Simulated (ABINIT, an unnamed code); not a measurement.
## Er (P6_3/mmc): electron-phonon coupling

Wanted: the coupling constant λ of Er (P6_3/mmc) at ambient pressure.

Method: DFT PBE, scalar-relativistic, plane waves, PseudoDojo norm-conserving, 4f in core pseudopotentials, in ABINIT 10.8.3.

## (1) Starting point

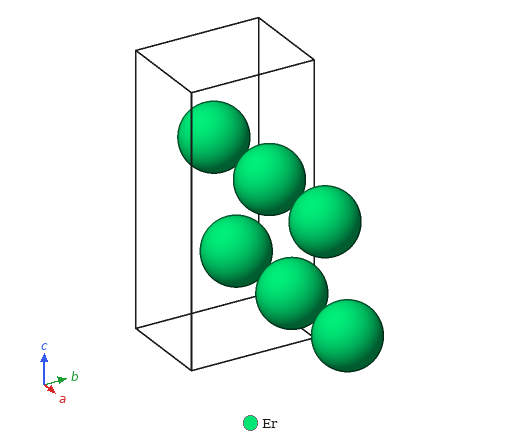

The cell as given, slightly off an axis (erbium green). 3×1×1 cells are drawn.

## (2) A probe with smearing

A first run with smearing and empty bands tells whether the crystal has a gap, which decides between fixed occupations and smearing later on.

File probe.abi:

```
# ground state
tolvrs 1.0d-08
prtden 1
prtwf 1

# basis, mesh and filling
ecut 22.0
ngkpt 6 6 4
nshiftk 1
shiftk 0.0 0.0 0.0
istwfk *1
occopt 7
tsmear 0.005
nband 18
nstep 100
diemac 9.0
prtebands 0
prtgsr 0

# cell and atoms
acell 3*1.0 Angstrom
rprim 
    3.5588 0.0 0.0
    -1.7794 3.082011207 0.0
    0.0 0.0 5.5874
ntypat 1
znucl 68
natom 2
typat 1 1
xred 
    1/3 2/3 0.25
    2/3 1/3 0.75
pp_dirpath "./pseudo"
pseudos "Er.upf"
```

On the command line:

```console
OMP_NUM_THREADS=1 mpirun -n 16 abinit probe.abi > probe.log
```

Numbers of over 12 decimals in the logs are rounded to 6 here.

probe.abo, the main output file:

```text
[banners, grids, parts of the stress and lines that vanish by symmetry left out]
- input  file    -> probe.abi
- output file    -> probe.abo
- root for input  files -> probei
[...]
Symmetries : space group P6_3/m m c (#194); Bravais hP (primitive hexag.)
[...]
mpw =        2061          nfft =       43200          nkpt =          21
[...]
== DATASET  1 ==================================================================
[...]
-    --> not optimal distribution: autoparal keyword recommended in input file <--
[...]
cutoff_energies: {ecut:  22.0, pawecutdg:  -1.0, }
[...]
ETOT  1  -90.249955116542    -9.025E+01 3.622E-02 4.940E+00
 ETOT  2  -90.285189601845    -3.523E-02 5.028E-03 1.422E-01
 ETOT  3  -90.285237593920    -4.799E-05 5.806E-04 9.440E-04
 ETOT  4  -90.285237724996    -1.311E-07 3.959E-04 9.446E-06
 ETOT  5  -90.285237727963    -2.966E-09 1.374E-04 2.551E-07
 ETOT  6  -90.285237728017    -5.431E-11 9.602E-05 1.241E-09
 At SCF step    6       vres2   =  1.24E-09 < tolvrs=  1.00E-08 =>converged.
[...]
sigma(1 1)=  2.96805831E-05  sigma(3 2)=  0.00000000E+00
  sigma(2 2)=  2.96805830E-05  sigma(3 1)=  0.00000000E+00
  sigma(3 3)=  6.27061726E-05  sigma(2 1)=  0.00000000E+00
[...]
convergence: {deltae: -5.431E-11, res2:  1.241E-09, residm:  9.602E-05, diffor: null, }
etotal    :  -9.02852377E+01
[...]
sigma(1 1)=  2.96805831E-05  sigma(3 2)=  0.00000000E+00
  sigma(2 2)=  2.96805830E-05  sigma(3 1)=  0.00000000E+00
  sigma(3 3)=  6.27061726E-05  sigma(2 1)=  0.00000000E+00
[...]
- sigma(1 1)=  8.73232902E-01  sigma(3 2)=  0.00000000E+00
- sigma(2 2)=  8.73232901E-01  sigma(3 1)=  0.00000000E+00
- sigma(3 3)=  1.84487929E+00  sigma(2 1)=  0.00000000E+00
[...]
fcart      1.3606799131E-29 -6.2305327669E-30 -0.0000000000E+00
           strten      2.9680583079E-05  2.9680583022E-05  6.2706172554E-05
================================================================================

[key lines of the parts left out:]
pressure_GPa:  -1.1971E+00
```

It took 3.3 s on 16 MPI ranks of Arm Neoverse V2, shared host; 51 s of CPU time.

Read from the output:

```
volume per atom   : 30.64 Å³
pressure          : -1.197 GPa
gap on the k-mesh : 0 eV
```

No gap opens on this mesh, so smearing is kept; the printed pressure holds the stress of the finite basis too.

## (3) Relaxing the cell and atoms

The harmonic expansion needs vanishing forces, and a free crystal bears no stress, so cell and atoms are brought to rest. Stress is more sensitive to the basis than forces are: the last 3 Ha under the cutoff are smoothed with ecutsm, and the cutoff is raised above that of the later runs.

File relax.abi:

```
# relaxation
ionmov 2
optcell 2
dilatmx 1.08
ntime 40
tolmxf 1.0d-05
tolvrs 1.0d-14
prtwf 0
prtden 0
chksymtnons 0

# basis, mesh and filling
ecut 28.0
ecutsm 3.0
ngkpt 9 9 6
nshiftk 1
shiftk 0.0 0.0 0.0
istwfk *1
occopt 7
tsmear 0.01
nband 18
nstep 100
diemac 1000000.0
prtebands 0
prtgsr 0

# cell and atoms
acell 3*1.0 Angstrom
rprim 
    3.5588 0.0 0.0
    -1.7794 3.082011207 0.0
    0.0 0.0 5.5874
ntypat 1
znucl 68
natom 2
typat 1 1
xred 
    1/3 2/3 0.25
    2/3 1/3 0.75
pp_dirpath "./pseudo"
pseudos "Er.upf"
```

On the command line:

```console
OMP_NUM_THREADS=1 mpirun -n 16 abinit relax.abi > relax.log
```

relax.abo, the main output file:

```text
[banners, grids, parts of the stress and lines that vanish by symmetry left out]
- input  file    -> relax.abi
- output file    -> relax.abo
- root for input  files -> relaxi
[...]
Symmetries : space group P6_3/m m c (#194); Bravais hP (primitive hexag.)
[...]
mpw =        3724          nfft =       77760          nkpt =          48
[...]
== DATASET  1 ==================================================================
[...]
cutoff_energies: {ecut:  28.0, pawecutdg:  -1.0, }
[...]
ETOT  1  -90.251299137076    -9.025E+01 4.869E-02 7.553E+00
 ETOT  2  -90.288092012093    -3.679E-02 4.727E-03 7.235E-02
 ETOT  3  -90.288106745203    -1.473E-05 1.112E-03 3.131E-03
 ETOT  4  -90.288107132157    -3.870E-07 2.209E-03 2.535E-05
 ETOT  5  -90.288107134784    -2.627E-09 1.333E-03 2.436E-07
[...]
At SCF step    9       vres2   =  5.43E-15 < tolvrs=  1.00E-14 =>converged.
[...]
sigma(1 1)= -1.93371237E-06  sigma(3 2)=  0.00000000E+00
  sigma(2 2)= -1.93371243E-06  sigma(3 1)=  0.00000000E+00
  sigma(3 3)=  1.02069655E-05  sigma(2 1)=  0.00000000E+00
[...]
convergence: {deltae:  1.990E-13, res2:  5.430E-15, residm:  4.391E-04, diffor: null, }
etotal    :  -9.02881071E+01
[...]
ETOT  1  -90.288108098113    -9.029E+01 2.192E-04 2.199E-03
[...]
At SCF step    7       vres2   =  6.83E-15 < tolvrs=  1.00E-14 =>converged.
[...]
sigma(1 1)= -1.96137455E-06  sigma(3 2)=  0.00000000E+00
  sigma(2 2)= -1.96137461E-06  sigma(3 1)=  0.00000000E+00
  sigma(3 3)=  9.40805165E-06  sigma(2 1)=  0.00000000E+00
[...]
convergence: {deltae:  2.842E-14, res2:  6.833E-15, residm:  1.654E-05, diffor: null, }
etotal    :  -9.02881085E+01
[...]
ETOT  1  -90.288056450525    -9.029E+01 6.404E-03 3.516E-01
[...]
At SCF step    9       vres2   =  1.60E-16 < tolvrs=  1.00E-14 =>converged.
[...]
sigma(1 1)= -2.05148506E-06  sigma(3 2)=  0.00000000E+00
  sigma(2 2)= -2.05148512E-06  sigma(3 1)=  0.00000000E+00
  sigma(3 3)= -8.59394426E-07  sigma(2 1)=  0.00000000E+00
[...]
convergence: {deltae: -1.052E-12, res2:  1.596E-16, residm:  4.166E-06, diffor: null, }
etotal    :  -9.02881168E+01
[...]
ETOT  1  -90.288116863874    -9.029E+01 4.243E-06 4.661E-04
[...]
At SCF step    7       vres2   =  2.66E-15 < tolvrs=  1.00E-14 =>converged.
[...]
sigma(1 1)= -1.80876761E-06  sigma(3 2)=  0.00000000E+00
  sigma(2 2)= -1.80876767E-06  sigma(3 1)=  0.00000000E+00
  sigma(3 3)= -7.53984146E-07  sigma(2 1)=  0.00000000E+00
[...]
convergence: {deltae: -7.958E-13, res2:  2.664E-15, residm:  6.028E-06, diffor: null, }
etotal    :  -9.02881169E+01
[...]
ETOT  1  -90.288113891355    -9.029E+01 5.791E-06 2.565E-02
[...]
ETOT  7  -90.288117292999    -2.345E-12 3.785E-06 1.539E-13
 ETOT  8  -90.288117292999    -4.405E-13 5.354E-06 2.182E-15
 At SCF step    8       vres2   =  2.18E-15 < tolvrs=  1.00E-14 =>converged.
[...]
sigma(1 1)= -1.40841260E-09  sigma(3 2)=  0.00000000E+00
  sigma(2 2)= -1.40846902E-09  sigma(3 1)=  0.00000000E+00
  sigma(3 3)= -1.58757992E-09  sigma(2 1)=  0.00000000E+00
[...]
convergence: {deltae: -4.405E-13, res2:  2.182E-15, residm:  5.354E-06, diffor: null, }
etotal    :  -9.02881173E+01
[...]
At Broyd/MD step   5, gradients are converged :
[...]
sigma(1 1)= -1.40841260E-09  sigma(3 2)=  0.00000000E+00
  sigma(2 2)= -1.40846902E-09  sigma(3 1)=  0.00000000E+00
  sigma(3 3)= -1.58757992E-09  sigma(2 1)=  0.00000000E+00
[...]
- sigma(1 1)= -4.14369293E-05  sigma(3 2)=  0.00000000E+00
- sigma(2 2)= -4.14385892E-05  sigma(3 1)=  0.00000000E+00
- sigma(3 3)= -4.67082138E-05  sigma(2 1)=  0.00000000E+00
[...]
fcart      3.7482036700E-30  7.9347634588E-30 -0.0000000000E+00
           strten     -1.4084126001E-09 -1.4084690185E-09 -1.5875799191E-09
================================================================================

[key lines of the parts left out:]
pressure_GPa:   4.3195E-05
Total energy (etotal) [Ha]= -9.02881172929992E+01
```

Elapsed: 28 s, on 16 MPI ranks.

The steps of the relaxation:

```
step  energy less that of the first step (eV)  largest force (eV/Å)  volume (Å³)
   1                                   0.0000                0.0000        61.28
   2                                   0.0000                0.0000        61.27
   3                                  -0.0003                0.0000        61.13
   4                                  -0.0003                0.0000        61.14
   5                                  -0.0003                0.0000        61.20
```

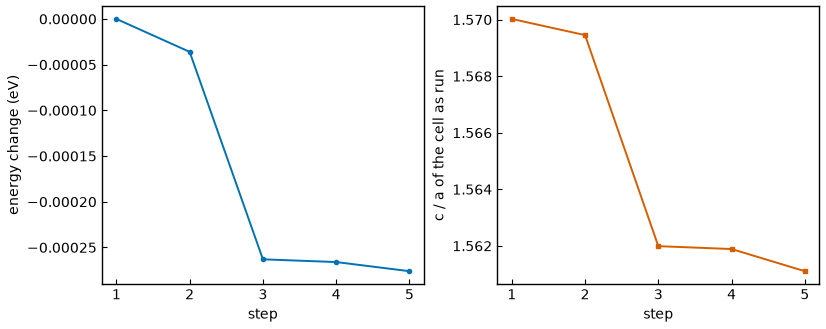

Energy and cell shape along the relaxation.

```
conventional cell, symmetrised  before  after  change
                         a (Å)   3.559  3.564  +0.1 %
                         b (Å)   3.559  3.564  +0.1 %
                         c (Å)   5.587  5.564  -0.4 %
              volume (Å³/atom)   30.64  30.60  -0.1 %
```

Final coordinates:

```xyz
2
Lattice="3.5639 0.0000 0.0000 -1.7820 3.0864 0.0000 0.0000 0.0000 5.5637" Properties=species:S:1:pos:R:3 pbc="T T T"
Er    0.0000    2.0576    1.3909
Er    1.7820    1.0288    4.1727
```

Read from the output:

```
volume per atom : 30.60 Å³
pressure        : 4.32e-5 GPa
```

The volume changes by -0.1 % in this run and stands -0.1 % from the first cell.

## (4) Self-consistent run for the response

The response is built on these wavefunctions, so the potential is converged far more tightly than an energy would need. Smearing stays on, as the first look found no gap above 0.3 eV.

File gs.abi:

```
# ground state
tolvrs 1.0d-16
prtden 1
prtwf 1

# basis, mesh and filling
ecut 22.0
ngkpt 12 12 6
nshiftk 1
shiftk 0.0 0.0 0.0
istwfk *1
occopt 7
tsmear 0.01
nband 18
nstep 100
diemac 1000000.0
prtebands 0
prtgsr 0

# cell and atoms
acell 3*1.0 Angstrom
rprim 
    3.563923418 0.0 0.0
    -1.781961709 3.086448217 0.0
    0.0 0.0 5.563654283
ntypat 1
znucl 68
natom 2
typat 1 1
xred 
    1/3 2/3 0.25
    2/3 1/3 0.75
pp_dirpath "./pseudo"
pseudos "Er.upf"
```

On the command line:

```console
OMP_NUM_THREADS=1 mpirun -n 16 abinit gs.abi > gs.log
```

gs.abo, the main output file:

```text
[banners, grids, parts of the stress and lines that vanish by symmetry left out]
- input  file    -> gs.abi
- output file    -> gs.abo
- root for input  files -> gsi
[...]
Symmetries : space group P6_3/m m c (#194); Bravais hP (primitive hexag.)
[...]
mpw =        2061          nfft =       43200          nkpt =          76
[...]
== DATASET  1 ==================================================================
[...]
cutoff_energies: {ecut:  22.0, pawecutdg:  -1.0, }
[...]
ETOT  1  -90.252004446400    -9.025E+01 4.293E-02 4.735E+00
 ETOT  2  -90.286416403098    -3.441E-02 1.339E-02 6.634E-02
 ETOT  3  -90.286442046471    -2.564E-05 2.303E-03 1.114E-03
 ETOT  4  -90.286442253705    -2.072E-07 1.262E-03 1.364E-05
 ETOT  5  -90.286442257005    -3.300E-09 5.892E-04 2.034E-07
[...]
ETOT  9  -90.286442257055    -2.416E-13 7.897E-05 2.829E-15
 ETOT 10  -90.286442257055     3.553E-13 7.980E-05 5.337E-17
 At SCF step   10       vres2   =  5.34E-17 < tolvrs=  1.00E-16 =>converged.
[...]
sigma(1 1)=  3.87082777E-05  sigma(3 2)=  0.00000000E+00
  sigma(2 2)=  3.87082784E-05  sigma(3 1)=  0.00000000E+00
  sigma(3 3)=  3.88877713E-05  sigma(2 1)=  0.00000000E+00
[...]
convergence: {deltae:  3.553E-13, res2:  5.337E-17, residm:  7.980E-05, diffor: null, }
etotal    :  -9.02864423E+01
[...]
sigma(1 1)=  3.87082777E-05  sigma(3 2)=  0.00000000E+00
  sigma(2 2)=  3.87082784E-05  sigma(3 1)=  0.00000000E+00
  sigma(3 3)=  3.88877713E-05  sigma(2 1)=  0.00000000E+00
[...]
- sigma(1 1)=  1.13883685E+00  sigma(3 2)=  0.00000000E+00
- sigma(2 2)=  1.13883687E+00  sigma(3 1)=  0.00000000E+00
- sigma(3 3)=  1.14411773E+00  sigma(2 1)=  0.00000000E+00
[...]
fcart     -7.9961678244E-29  4.6165896461E-29 -0.0000000000E+00
           strten      3.8708277740E-05  3.8708278358E-05  3.8887771287E-05
================================================================================

[key lines of the parts left out:]
pressure_GPa:  -1.1406E+00
```

It took 7.5 s on 16 MPI ranks.

Numbers from this step:

```yaml
pressure: -1.141 GPa
```

The cell stands at -1.1 GPa: the relaxation ran with a smoothed and higher cutoff and on another k mesh.

[end of part 1 of 6]

[Host names and launcher messages were left out of these logs when they were recorded.]

[Logs are printed without paths, hosts, clocks, repeated set-up lines and the standing remarks that a program may print on its own settings, such as how far it seeks lower states.]

[Hosts, paths, dates, database ids (printed as entryN), source tags and the programs' standing remarks are cut or masked in the printed files.]
